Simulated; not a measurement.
# InCo3N: which magnetic order is lowest

Does InCo3N prefer parallel or opposed moments?

Program: an electronic-structure code. Level of theory: LDA; plane-wave spin-polarised DFT, collinear, default PAW files, self-consistent single point. Results are calculated unless marked as measured.

## 1. Starting point

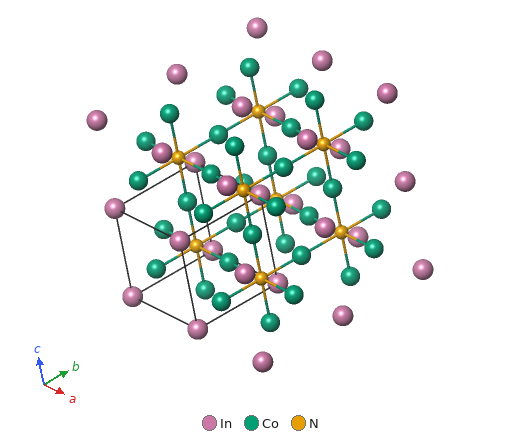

The starting structure, seen from a free direction (indium pink, cobalt teal, nitrogen orange). 2×2×2 cells are drawn. Some periodic images of atoms are drawn too.

## 2. Start 1: ferro +++

The first start has every moment pointing the same way.

File input.yaml:

```yaml
crystal:
  lattice:
    - [3.8271013967, 0.0, 0.0]
    - [0.0, 3.8271013967, 0.0]
    - [0.0, 0.0, 3.8271013967]
  atoms:
    - { symbol: In, position: [0.0, 0.0, 0.0] }
    - { symbol: Co, position: [0.5, 0.5, 0.0], spin: 2.0 }
    - { symbol: Co, position: [0.5, 0.0, 0.5], spin: 2.0 }
    - { symbol: Co, position: [0.0, 0.5, 0.5], spin: 2.0 }
    - { symbol: "N", position: [0.5, 0.5, 0.5] }
magnetization:
  spin_polarized: true
kpoints:
  mp_grid: { grid: [12, 12, 12] }
hamiltonian:
  xc: lda
scf:
  occupations: { method: fermi_dirac, width: 0.1 }
checkpoint:
  write: ground.run
  compress: false
  write_wavefunctions: false
  write_every: 100000
```

Started as:

```console
> dft run input.yaml --threads 4 --pin off --max-ram 8192MiB --backend cpu --events-out ev --progress --plain --runs-dir out
```

Numbers of over 12 decimals in the logs are rounded to 6 here.

Output:

```text
Engine: dft, x86_64-unknown-linux-gnu
Pseudopotentials: kind: paw
Pseudopotential: In, paw, valence charge 13, recommended cutoff 420 eV (normal), In.paw
Pseudopotential: Co, paw, valence charge 17, recommended cutoff 420 eV (normal), Co.paw
Pseudopotential: N, paw, valence charge 5, recommended cutoff 420 eV (normal), N.paw
Functional definition: SPW92
  exchange = slater_x
  correlation = pw_c
Crystal: 5 atoms, lattice volume = 56.054 Å³
Basis set: ecut = 420 eV, 1045 PW (Γ)
Bands: 45, of which v1, the nominal top of the filled ones, is band 35 counted from 1 (34 counted from 0)
Symmetry: 48 space group operations
Space group: Pm-3m (ITA 221), of the structure as read, at distance tolerance 3.8e-5 Å
Magnetic group: BNS 221.92 (UNI 1594), of the structure as read, at distance tolerance 3.8e-5 Å
k-points: 84 of 1728
Non-local potential: In, projectors of the file, l = 0: 2, l = 1: 2, l = 2: 2, l = 3: 2
Non-local potential: Co, projectors of the file, l = 0: 3, l = 1: 2, l = 2: 3, l = 3: 1
Non-local potential: N, projectors of the file, l = 0: 2, l = 1: 2, l = 2: 1
PAW form: soft (Blöchl's): semilocal exchange-correlation on the pseudo side does not see the compensation charge
PAW frozen core: In, regenerated for the run's functional, and the local potential with it (the file was generated under x = pbe(κ = 0.804, μ = 0.219515), c = pbe(β = 0.066725))
PAW frozen core: Co, regenerated for the run's functional, and the local potential with it (the file was generated under x = pbe(κ = 0.804, μ = 0.219515), c = pbe(β = 0.066725))
PAW frozen core: N, regenerated for the run's functional, and the local potential with it (the file was generated under x = pbe(κ = 0.804, μ = 0.219515), c = pbe(β = 0.066725))
PAW one-centre angular grid: In, 590 points (default); XC on 64 Gauss nodes
PAW one-centre angular grid: Co, 590 points (default); XC on 64 Gauss nodes
PAW one-centre angular grid: N, 110 points (default); XC on 64 Gauss nodes
Initial density: superposition of atomic densities (chi_scale 0.1, normalization cell, long waves kept (reshape's long-wave potential 0.01 eV rms))
Starting moments: Σ|m| = 6 μB on 3 of 5 sites
Initial wavefunctions: pseudopotential atomic-orbital guess
Functional: x = slater, c = lda
iter 1 solved again at ethr=1.10e-3 eV; its pass at ethr=3.10e-3 eV (dr2=7.62e-1 eV) is discarded
SCF iter   1: F=—  HF=-21014.529445 eV  |F-HF|=—  |Δ(HF+E_count)|=         —  Δρ=9.07e-2 (↑7.84e-2 ↓9.07e-2)  dr2=7.61e-1  dr2_m=3.28e0  M=3.177 μB ∫|m|=3.465 μB  β_m=0.30  ethr=1.10e-3  ⟨swp⟩=1.4  Hψ=34914  notcnv=0
Mixer restart at iter 1: flushing history
preconditioner: auto → Kerker (q_TF=auto, 2.824 Å⁻¹)  [metal: Δε(μ)=0.006 eV  Ē_g=10.832 eV  σ=0.100 eV  W_gap=0.02  n_scr=18 (ndim 8)  ℏωp=33.3 eV  f_vac=0.000  D(μ)=4.05/eV (n_scr^D=32)]
spin=Collinear: Kerker preconditioning applied to the charge; magnetization (m = ρ↑ − ρ↓) channel mixes plain (no charge-response kernel on spin).
SCF iter   2: F=—  HF=-21016.596357 eV  |F-HF|=—  |Δ(HF+E_count)|=    2.07e0  Δρ=7.79e-2 (↑5.61e-2 ↓7.79e-2)  dr2=7.71e-1  dr2_m=2.09e0  M=2.994 μB ∫|m|=3.278 μB  β_m=0.63  ethr=1.10e-3  ⟨swp⟩=2.0  Hψ=9265  notcnv=0
SCF iter   3: F=—  HF=-21020.378720 eV  |F-HF|=—  |Δ(HF+E_count)|=    3.78e0  Δρ=3.04e-2 (↑3.04e-2 ↓1.13e-2)  dr2=2.57e-1  dr2_m=1.27e-1  M=2.297 μB ∫|m|=2.547 μB  β_m=0.64  ethr=1.10e-3  ⟨swp⟩=3.1  Hψ=17125  notcnv=0  defer=163
SCF iter   4: F=—  HF=-21020.174698 eV  |F-HF|=—  |Δ(HF+E_count)|=         —  Δρ=9.49e-3 (↑5.50e-3 ↓9.49e-3)  dr2=1.61e-1  dr2_m=6.84e-3  M=2.202 μB ∫|m|=2.437 μB  β_m=0.64  ethr=3.73e-4  ⟨swp⟩=2.0  Hψ=15440  notcnv=0  defer=344
Mixer restart at iter 4: flushing history
SCF iter   5: F=—  HF=-21020.168066 eV  |F-HF|=—  |Δ(HF+E_count)|=   6.63e-3  Δρ=1.09e-2 (↑1.09e-2 ↓8.31e-3)  dr2=8.63e-2  dr2_m=1.27e-3  M=2.207 μB ∫|m|=2.432 μB  β_m=0.56  ethr=2.34e-4  ⟨swp⟩=2.0  Hψ=11134  notcnv=0  defer=344
SCF iter   6: F=—  HF=-21020.179906 eV  |F-HF|=—  |Δ(HF+E_count)|=   1.18e-2  Δρ=2.49e-3 (↑2.49e-3 ↓2.16e-3)  dr2=1.01e-2  dr2_m=2.61e-4  M=2.220 μB ∫|m|=2.444 μB  β_m=0.74  ethr=1.25e-4  ⟨swp⟩=2.0  Hψ=12051  notcnv=0  defer=342
SCF iter   7: F=—  HF=-21020.196098 eV  |F-HF|=—  |Δ(HF+E_count)|=   1.62e-2  Δρ=2.70e-3 (↑2.16e-3 ↓2.70e-3)  dr2=8.50e-3  dr2_m=4.80e-5  M=2.233 μB ∫|m|=2.453 μB  β_m=0.84  ethr=1.46e-5  ⟨swp⟩=2.2  Hψ=12523  notcnv=0  defer=341
SCF iter   8: F=—  HF=-21020.195176 eV  |F-HF|=—  |Δ(HF+E_count)|=   9.22e-4  Δρ=4.49e-4 (↑4.49e-4 ↓1.87e-4)  dr2=9.88e-5  dr2_m=1.76e-5  M=2.240 μB ∫|m|=2.460 μB  β_m=0.92  ethr=1.23e-5  ⟨swp⟩=2.0  Hψ=9419  notcnv=0  defer=341
SCF iter   9: F=—  HF=-21020.195212 eV  |F-HF|=—  |Δ(HF+E_count)|=   3.58e-5  Δρ=2.19e-4 (↑2.19e-4 ↓1.44e-4)  dr2=4.79e-5  dr2_m=9.24e-7  M=2.240 μB ∫|m|=2.460 μB  β_m=0.96  ethr=1.43e-7  ⟨swp⟩=2.4  Hψ=12528  notcnv=0  defer=341
SCF iter  10: F=—  HF=-21020.195200 eV  |F-HF|=—  |Δ(HF+E_count)|=   1.19e-5  Δρ=1.00e-4 (↑3.10e-5 ↓1.00e-4)  dr2=4.43e-6  dr2_m=1.05e-6  M=2.241 μB ∫|m|=2.461 μB  β_m=0.98  ethr=6.94e-8  ⟨swp⟩=2.0  Hψ=10275  notcnv=0  defer=341
SCF iter  11: F=—  HF=-21020.195201 eV  |F-HF|=—  |Δ(HF+E_count)|=   1.12e-6  Δρ=5.73e-5 (↑1.51e-5 ↓5.73e-5)  dr2=1.51e-6  dr2_m=3.37e-7  M=2.241 μB ∫|m|=2.462 μB  β_m=0.99  ethr=6.42e-9  ⟨swp⟩=2.0  Hψ=9321  notcnv=0  defer=341
SCF iter  12: F=—  HF=-21020.195201 eV  |F-HF|=—  |Δ(HF+E_count)|=   1.43e-8  Δρ=1.53e-5 (↑3.55e-6 ↓1.53e-5)  dr2=7.85e-8  dr2_m=3.48e-8  M=2.242 μB ∫|m|=2.462 μB  β_m=0.99  ethr=2.18e-9  ⟨swp⟩=1.9  Hψ=9419  notcnv=0  defer=341
SCF iter  13: F=-21020.195201 eV  HF=-21020.195201 eV  |F-HF|=8.88e-10  |Δ(HF+E_count)|=   8.96e-9  Δρ=1.17e-6 (↑1.17e-6 ↓9.36e-7)  dr2=1.36e-9  dr2_m=5.58e-11  M=2.242 μB ∫|m|=2.463 μB  ethr=1.14e-10  ⟨swp⟩=1.0  Hψ=18995  notcnv=0
SCF 1 converged in 13 iterations: F = -21020.195201 eV  dr2 = 1.36e-9
  greatest PAW one-centre occupation: 1.002 electrons in one spin orbital (limit 2), on the Co atom at site 2 (counted from 0), in its partial waves of l = 1
SCF converged after 13 iterations
Magnetization: 2.2418 μB (35.6209 up, 33.3791 down)
Absolute magnetization: 2.4626 μB (∫|ρ↑−ρ↓|, with the PAW one-centre terms)
Spin contamination: 0.0199 ħ² per cell (⟨S²⟩ above its minimum at these occupations)
Per-site moments (μB) at R_I (Å): [(-0.029686, 1.116295), (0.711091, 0.789340), (0.711091, 0.789340), (0.711091, 0.789340), (0.071085, 0.789340)]
Free energy (F): -21020.195201 eV
Harris-Foulkes:  -21020.195201 eV  (|F-HF|=8.88e-10)
Internal energy: -21020.048133 eV  (E = F + TS)
E sigma→0 (E₀):  -21020.121667 eV
Entropy (-TS):   -0.147068 eV (-29.414 meV/atom)
Fermi energy:    17.179427 eV
--- Per-component energies (eV) ---
  E_band       = -699.650239
  E_kinetic    = 1738.303095
  E_local      = -10390.461391  (includes V_loc(G=0)·N_el)
  E_nonlocal   = 1812.283076
  E_hartree    = 4368.126757
  E_xc         = -745.059309
  E_vxc        = -789.996870  (∫ρ·V_xc dr)
  E_paw        = -8499.959702  (= ΣΔE_a)
  E_vpaw       = -1806.035059  (= ΣTr[D̂ρ^β])
  E_aug_tail   = 0.000074  (compensation charges beyond the density's cutoff)
  E_ewald      = -9304.900065
  E_core_change = 1.619332  (= ΣΔE_core)
  E_smearing   = -0.147068  (= −TS)
  E_closure    = 0.000000  (closes the sum)
  Σ components = -21020.195201   (vs F -21020.195201, Δ=0.00e0)
```

It took 6.7 s on 4 threads of Intel Xeon Platinum 8488C (Sapphire Rapids), shared host; peak memory 0.69 GiB.

Site moment by atom:

| atom | site moment (μB) |
| --- | --- |
| In1 | -0.030 |
| Co2 | 0.711 |
| Co3 | 0.711 |
| Co4 | 0.711 |
| N5 | 0.071 |

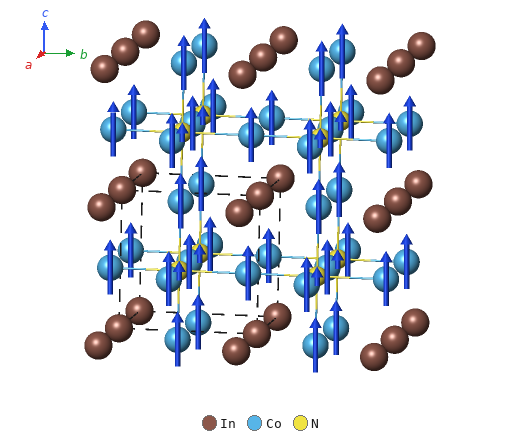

Site moment as arrows, the longest 0.711 μB. Up and down stand for the sign. Arrows give size and sign along the axis of quantisation, drawn up and down the page. Each arrow also spans its atom, so small moments look longer than they are. 2×2×2 cells are drawn. Some periodic images of atoms are drawn too.

The run ends ferromagnetic, with moments up to 0.711 μB.

## 3. Start 2: ferri ++−

Opposed moments come next; the k mesh has the same density, so that energies compare.

Changes to input.yaml since step 2:

```diff
@@ -9,3 +9,3 @@
     - { symbol: Co, position: [0.5, 0.0, 0.5], spin: 2.0 }
-    - { symbol: Co, position: [0.0, 0.5, 0.5], spin: 2.0 }
+    - { symbol: Co, position: [0.0, 0.5, 0.5], spin: -2.0 }
     - { symbol: "N", position: [0.5, 0.5, 0.5] }
```

Output:

```text
[...]
Crystal: 5 atoms, lattice volume = 56.054 Å³
Basis set: ecut = 420 eV, 1045 PW (Γ)
Bands: 45, of which v1, the nominal top of the filled ones, is band 35 counted from 1 (34 counted from 0)
Symmetry: 16 space group operations
[...]
k-points: 196 of 1728
[...]
Starting moments: Σ|m| = 6 μB on 3 of 5 sites
[...]
SCF iter  18: F=-21020.195201 eV  HF=-21020.195201 eV  |F-HF|=2.45e-9  |Δ(HF+E_count)|=   2.12e-9  Δρ=1.59e-6 (↑8.05e-7 ↓1.59e-6)  dr2=2.63e-9  dr2_m=9.22e-11  M=2.242 μB ∫|m|=2.463 μB  ethr=5.82e-11  ⟨swp⟩=1.0  Hψ=38771  notcnv=0
SCF 1 converged in 18 iterations: F = -21020.195201 eV  dr2 = 2.63e-9
[...]
SCF converged after 18 iterations
Magnetization: 2.2418 μB (35.6209 up, 33.3791 down)
Absolute magnetization: 2.4626 μB (∫|ρ↑−ρ↓|, with the PAW one-centre terms)
[...]
Per-site moments (μB) at R_I (Å): [(-0.029686, 1.116295), (0.711090, 0.789340), (0.711090, 0.789340), (0.711086, 0.789340), (0.071086, 0.789340)]
Free energy (F): -21020.195201 eV
[...]
Internal energy: -21020.048132 eV  (E = F + TS)
E sigma→0 (E₀):  -21020.121667 eV
Entropy (-TS):   -0.147069 eV (-29.414 meV/atom)
Fermi energy:    17.179409 eV
[...]
```

Elapsed: 20 s, on 4 threads; peak memory 1 GiB; 76 s of CPU time.

Site moment by atom:

```csv
atom,site moment (μB)
In1,-0.030
Co2,0.711
Co3,0.711
Co4,0.711
N5,0.071
```

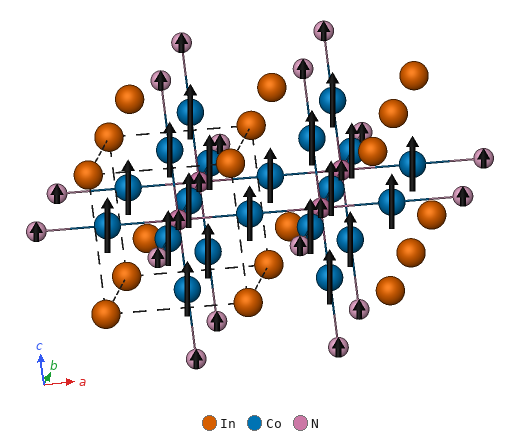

Site moment as arrows, the longest 0.711 μB. Up and down stand for the sign. Arrows give size and sign along the axis of quantisation, drawn up and down the page. Each arrow also spans its atom, so small moments look longer than they are. 2×2×1 cells are drawn. Some periodic images of atoms are drawn too.

The run ends ferromagnetic, with moments up to 0.711 μB; some typed moments turned over.

## 4. Run 3 (antiferro q=(0,0,1/2) +−+−+−)

Wavevectors q are in fractions of the reciprocal vectors of the first cell as typed.

The cell is doubled to 10 atoms to hold this order.

input.yaml, the sections that differ from step 3:

```yaml
crystal:
  lattice:
    - [3.8271013967, 0.0, 0.0]
    - [0.0, 3.8271013967, 0.0]
    - [0.0, 0.0, 7.6542027934]
  atoms:
    - { symbol: In, position: [0.0, 0.0, 0.0] }
    - { symbol: In, position: [0.0, 0.0, 0.5] }
    - { symbol: Co, position: [0.5, 0.5, 0.0], spin: 2.0 }
    - { symbol: Co, position: [0.5, 0.5, 0.5], spin: -2.0 }
    - { symbol: Co, position: [0.5, 0.0, 0.25], spin: 2.0 }
    - { symbol: Co, position: [0.5, 0.0, 0.75], spin: -2.0 }
    - { symbol: Co, position: [0.0, 0.5, 0.25], spin: 2.0 }
    - { symbol: Co, position: [0.0, 0.5, 0.75], spin: -2.0 }
    - { symbol: "N", position: [0.5, 0.5, 0.25] }
    - { symbol: "N", position: [0.5, 0.5, 0.75] }
kpoints:
  mp_grid: { grid: [12, 12, 6] }
# magnetization, hamiltonian, scf, checkpoint: as in step 3
```

Output:

```text
[... 8 set-up lines as in the run before ...]
Crystal: 10 atoms, lattice volume = 112.109 Å³
Basis set: ecut = 420 eV, 2153 PW (Γ)
[...]
SCF 1 converged in 31 iterations: F = -42040.312608 eV  dr2 = 2.58e-8
[...]
Starting moments: Σ|m| = 12 μB on 6 of 10 sites; this step starts from the density that it was given
[...]
the translation (0, 0, 0.5) carries every atom to within crystal.symmetry.tolerance of an atom of its element with the starting moment reversed, but both spin channels are solved: the run starts from a saved state that isn't shown to keep it, or this solve from the single point that its walk made first
[...]
spin=Collinear: Kerker preconditioning applied to the charge; magnetization (m = ρ↑ − ρ↓) channel mixes plain (no charge-response kernel on spin).
```

Run time: 5 min. Hardware: 4 threads; peak memory 4.6 GiB.

The run was cut off at the time limit after its SCF loop had closed; no result of it is taken.

## 5. Start 4: antiferro q=(0,1/2,1/2) +−+−+−

This order needs a doubled cell of 10 atoms.

input.yaml, the sections that differ from step 4:

```yaml
crystal:
  lattice:
    - [3.8271013967, 0.0, 0.0]
    - [0.0, 7.6542027934, 0.0]
    - [0.0, 3.8271013967, 3.8271013967]
  atoms:
    - { symbol: In, position: [0.0, 0.0, 0.0] }
    - { symbol: In, position: [0.0, 0.5, 0.0] }
    - { symbol: Co, position: [0.5, 0.25, 0.0], spin: 2.0 }
    - { symbol: Co, position: [0.5, 0.75, 0.0], spin: -2.0 }
    - { symbol: Co, position: [0.5, 0.75, 0.5], spin: 2.0 }
    - { symbol: Co, position: [0.5, 0.25, 0.5], spin: -2.0 }
    - { symbol: Co, position: [0.0, 0.0, 0.5], spin: 2.0 }
    - { symbol: Co, position: [0.0, 0.5, 0.5], spin: -2.0 }
    - { symbol: "N", position: [0.5, 0.0, 0.5] }
    - { symbol: "N", position: [0.5, 0.5, 0.5] }
kpoints:
  mp_grid: { grid: [12, 6, 12] }
# magnetization, hamiltonian, scf, checkpoint: as in step 4
```

Output:

```text
[... 8 set-up lines as in the run before ...]
[...]
Error: SIGTERM received: cancelled ahead of the end of the searches for a lower state and the checks behind the self-consistent cycle: the result that stood is reported, with what was made of it, and may lie above the state on which the run would have ended. A resume of <dir> goes on from the state saved last, or from a result that was left at `state.next`, and makes the searches and checks that nothing else bars: give the resume the same folder of runs
Name the folder of runs with --runs-dir
[key lines of the parts left out:]
SCF converged after 19 iterations
Magnetization: 0.0000 μB (69.0000 up, 69.0000 down)
Free energy (F): -42040.294860 eV
Fermi energy:    17.151853 eV
```

Wall time 4.9 min (4 threads); peak memory 3.5 GiB.

The run was cut off at the time limit after its SCF loop had closed; no result of it is taken.

The program's message: “Error: SIGTERM received: cancelled ahead of the end of the searches for a lower state and the checks behind the self-consistent cycle: the result that stood is reported, with what was made of it, and …”

## 6. Order 5, typed as antiferro q=(0,0,1/2) +−+−−+

A self-consistent run from these starting moments shows which magnetic state they lead to.

The cell is doubled to 10 atoms to hold this order.

input.yaml, the sections that differ from step 5:

```yaml
crystal:
  lattice:
    - [3.8271013967, 0.0, 0.0]
    - [0.0, 3.8271013967, 0.0]
    - [0.0, 0.0, 7.6542027934]
  atoms:
    - { symbol: In, position: [0.0, 0.0, 0.0] }
    - { symbol: In, position: [0.0, 0.0, 0.5] }
    - { symbol: Co, position: [0.5, 0.5, 0.0], spin: 2.0 }
    - { symbol: Co, position: [0.5, 0.5, 0.5], spin: -2.0 }
    - { symbol: Co, position: [0.5, 0.0, 0.25], spin: 2.0 }
    - { symbol: Co, position: [0.5, 0.0, 0.75], spin: -2.0 }
    - { symbol: Co, position: [0.0, 0.5, 0.25], spin: -2.0 }
    - { symbol: Co, position: [0.0, 0.5, 0.75], spin: 2.0 }
    - { symbol: "N", position: [0.5, 0.5, 0.25] }
    - { symbol: "N", position: [0.5, 0.5, 0.75] }
kpoints:
  mp_grid: { grid: [12, 12, 6] }
# magnetization, hamiltonian, scf, checkpoint: as in step 5
```

Output:

```text
[...]
Crystal: 10 atoms, lattice volume = 112.109 Å³
Basis set: ecut = 420 eV, 2153 PW (Γ)
Bands: 90, of which v1, the nominal top of the filled ones, is band 69 counted from 1 (68 counted from 0)
Symmetry: 8 space group operations
[...]
k-points: 112 of 864 (time reversal used)
[...]
Starting moments: Σ|m| = 12 μB on 6 of 10 sites
[...]
k-point 0 ↑: bands = [... 65 lower, 16.9087, 16.9087, 16.9799, 16.9799, 16.9799, 16.9809, 17.2269, 18.8167, ... 17 higher]
  k-point 1 ↑: bands = [... 65 lower, 16.9129, 16.9129, 16.9741, 16.9741, 16.9799, 16.9808, 17.1967, 18.8039, ... 17 higher]
  k-point 2 ↑: bands = [... 65 lower, 16.9246, 16.9246, 16.9596, 16.9596, 16.9801, 16.9806, 17.1078, 18.7851, ... 17 higher]
  k-point 111 ↓: bands = [... 65 lower, 16.7431, 16.8207, 16.8207, 17.3064, 17.3064, 17.3064, 17.3064, 18.1024, ... 17 higher]
[key lines of the parts left out:]
SCF converged after 20 iterations
Magnetization: 0.0000 μB (69.0000 up, 69.0000 down)
Free energy (F): -42040.294860 eV
Fermi energy:    17.151852 eV
```

It took 2.7 min on 4 threads; peak memory 2.4 GiB; 10 min of CPU time.

The run ends non-magnetic by the rule used here (no moment over 0.15 μB; the largest is 0.000), 9.55 meV an atom above the first run in free energy.

## 7. The states side by side

Lowest of the starts tried; no proof of the ground state; «order kept» is no where a typed moment turned over or fell under 0.15 μB. Ranking, by row:

```csv
typed order,final state,order kept,energy over the lowest (meV an atom),energy (meV a magnetic atom),largest moment (μB),net moment (μB a cell),atoms
ferro +++,ferromagnetic,yes,0,0,0.711,2.242,5
ferri ++-,ferromagnetic,no,0,0,0.711,2.242,5
"antiferro q=(0,0,1/2) +-+--+",non-magnetic,no,9.554,15.92,0,0,10
```

## 8. Summary of results

```
lowest state found                : ferromagnetic (typed ferro +++)
largest site moment in that state : 0.711 μB
net moment a cell in that state   : 2.24 μB
next state                        : non-magnetic, 15.9 meV a magnetic atom higher
```

**Reading.** Of the runs that finished, the ferromagnetic state from the start «ferro +++» lies lowest, with moments up to 0.711 μB, 16 meV a magnetic atom below the next, a non-magnetic state. That difference is the free energy gained by forming the moments at this smearing; at zero width it is larger. 2 of 3 starts lost or turned typed moments, so their energies belong to the state reached, not the one typed. Not in the ranking, since the run did not finish: «antiferro q=(0,0,1/2) +−+−+−» and «antiferro q=(0,1/2,1/2) +−+−+−». These are free energies at a smearing of 0.1 eV; extrapolated to zero width the step to the next state is 27.1 meV a magnetic atom.

What this leaves open: Only free energies at a smearing of 0.1 eV are compared; with states at the Fermi level the differences shift at zero width. Only 2 distinct collinear end states were compared; further patterns, canted and longer-period orders are not in the ranking. The cell is a computed entry of a database, at its computed volume; whether it is the phase that this substance takes at low temperature was not checked, so the results belong to this structure alone.

[Logs and program files are shortened in this print: banners, set-up blocks, solver, clock and traceback lines can be left out without a mark of their own.]

[Logs are printed without paths, hosts, clocks, repeated set-up lines and the standing remarks that a program may print on its own settings, such as how far it seeks lower states.]

[Hosts, paths, dates, database ids (printed as entryN), source tags and the programs' standing remarks are cut or masked in the printed files.]

[Where a cell is said to come from a database of computed structures, the database is the Materials Project.]
